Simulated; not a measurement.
Single-point calculation, with input and output: C$_{2}$H$_{10}$B$_{2}$

The run: single-point calculation of C$_{2}$H$_{10}$B$_{2}$ (diborane 1,2-di Me). Method and program: RKS PBE-QIDH/6-31G.

Some settings of this run were made unusual or wrong on purpose. The geometry was changed on purpose from one at this level: B3LYP-D4/def2-SVP. Figures and captions count atoms from 1; the log counts them from 0 in places.

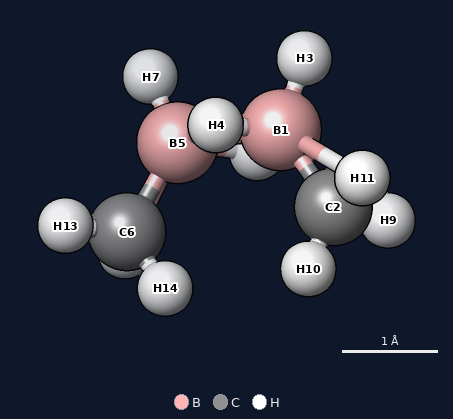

Fig. 1: The structure as given in the input (ball-and-stick view, seen at a tilt; atoms are numbered from 1 in the order of the input).

Input
```yaml
crystal:
  periodic: [false, false, false]
  atoms:
    - {symbol: B, position_ang: [0.376123, 0.600080, -0.151986]}
    - {symbol: C, position_ang: [-0.537330, 0.781634, -0.656753]}
    - {symbol: H, position_ang: [1.010497, 1.077298, -0.143756]}
    - {symbol: H, position_ang: [0.656680, -0.103195, -0.394035]}
    - {symbol: B, position_ang: [0.546697, -0.365730, 0.480008]}
    - {symbol: C, position_ang: [-0.173589, -1.179870, 0.448899]}
    - {symbol: H, position_ang: [1.280044, -0.366119, 0.766879]}
    - {symbol: H, position_ang: [0.164439, 0.467501, 0.708255]}
    - {symbol: H, position_ang: [-0.867629, 1.340853, -0.442783]}
    - {symbol: H, position_ang: [-1.068808, 0.303882, -0.746284]}
    - {symbol: H, position_ang: [-0.301777, 1.037355, -1.290697]}
    - {symbol: H, position_ang: [-0.405055, -1.126288, 1.077623]}
    - {symbol: H, position_ang: [0.107592, -1.838765, 0.227403]}
    - {symbol: H, position_ang: [-0.845515, -1.046658, 0.103533]}
basis:
  gaussian: {orbitals: 6-31G}
hamiltonian: {xc: {name: PBE-QIDH}}
output: {forces: true}
```

Run on 4 threads of Arm Neoverse V2, 23 GiB of memory available, shared host.

Launch command:
```bash
dft run in.yaml --threads 4 --pin off --events-out ev --progress --plain --max-ram 3916MiB
```

Log
```
Functional definition: PBE-QIDH
  name "PBE-QIDH"
  cite "Brémond, Sancho-García, Pérez-Jiménez & Adamo, J. Chem. Phys. 141, 031101 (2014) doi:10.1063/1.4890314"
  cite "Perdew, Burke & Ernzerhof, Phys. Rev. Lett. 77, 3865 (1996) doi:10.1103/PhysRevLett.77.3865"
  parameter a = 3^(-1/3)
  parameter c = 1/3
  exchange = (1 - a)*pbe_x + a*exact_x
  correlation = (1 - c)*pbe_c + c*(mp2_os + mp2_ss)
826 factors; integrals over basis functions are off by at most 1.1e-4 eV
mean field evaluation 1: about -3492.6049 eV, gradient 6.8e1 eV
mean field evaluation 2: about -3492.5892 eV, gradient 6.8e1 eV
mean field evaluation 4: about -3502.2292 eV, gradient 1.9e0 eV
mean field evaluation 8: about -3502.2393 eV, gradient 1.6e-2 eV
mean field -3502.23930627 eV, -128.7049206023 hartree, gradient 2.8e-6 eV, S^2 0.000000; 0 other end points of the search recorded, 0 dependent functions left out
4 core orbitals not correlated: weight in the atoms' cores, before any rotation towards them, 1.000 or more for the frozen orbitals, at most 0.000 for the correlated occupied ones
reference -3502.23931259 eV, -128.7049208347 hartree; 12, 12 occupied and 40, 40 virtual orbitals, 826 factors
second order -7.72415696 eV of doubles, -0.00000000 eV of singles
the calculation of the forces begins
mean field evaluation 16: about -3502.2415 eV, gradient 9.3e-2 eV
Total energy: -3504.81403158 eV, -128.7995400122 hartree
Atom 0 at     0.376123     0.600080    -0.151986 Å, force     9.152073    21.134675     4.898874 eV/Å
Atom 1 at    -0.537330     0.781634    -0.656753 Å, force    -1.936531   -13.489736    -4.638860 eV/Å
Atom 2 at     1.010497     1.077298    -0.143756 Å, force    22.085780    19.180129    -0.506341 eV/Å
Atom 3 at     0.656680    -0.103195    -0.394035 Å, force    12.230274   -19.316998   -17.948701 eV/Å
Atom 4 at     0.546697    -0.365730     0.480008 Å, force     9.251035    -2.313352     9.479330 eV/Å
Atom 5 at    -0.173589    -1.179870     0.448899 Å, force     2.252086   -13.289178   -25.489868 eV/Å
Atom 6 at     1.280044    -0.366119     0.766879 Å, force    27.949542    -2.221693    12.561882 eV/Å
Atom 7 at     0.164439     0.467501     0.708255 Å, force    -5.943969     6.590459    16.807712 eV/Å
Atom 8 at    -0.867629     1.340853    -0.442783 Å, force   -25.203046    42.540721    16.713233 eV/Å
Atom 9 at    -1.068808     0.303882    -0.746284 Å, force   -29.218752   -27.489034    -5.217817 eV/Å
Atom 10 at    -0.301777     1.037355    -1.290697 Å, force    11.475381    13.579426   -36.424973 eV/Å
Atom 11 at    -0.405055    -1.126288     1.077623 Å, force   -18.754261     0.795201    53.376322 eV/Å
Atom 12 at     0.107592    -1.838765     0.227403 Å, force    11.995741   -30.097389    -8.695690 eV/Å
Atom 13 at    -0.845515    -1.046658     0.103533 Å, force   -25.335355     4.396769   -14.915102 eV/Å
Dipole moment:    -0.203706     0.015765    -0.032453 e Å
```

What the run reported

| quantity | value |
| --- | --- |
| outcome | converged |
| total energy | −3504.8140 eV |
| mean-field energy | −3502.2393 eV |
| SCF solution under orbital rotations | stable |
| largest force (length of the vector) | 56.581 eV/Å |
| dipole moment | 0.99 D |
| wall time | 1.6 s (CPU time 5.7 s) |
| peak memory | 0.14 GiB |

Diagnosis

This input holds a deliberate fault: squeeze. The program still converged; that alone doesn't make its numbers results for the intended system.
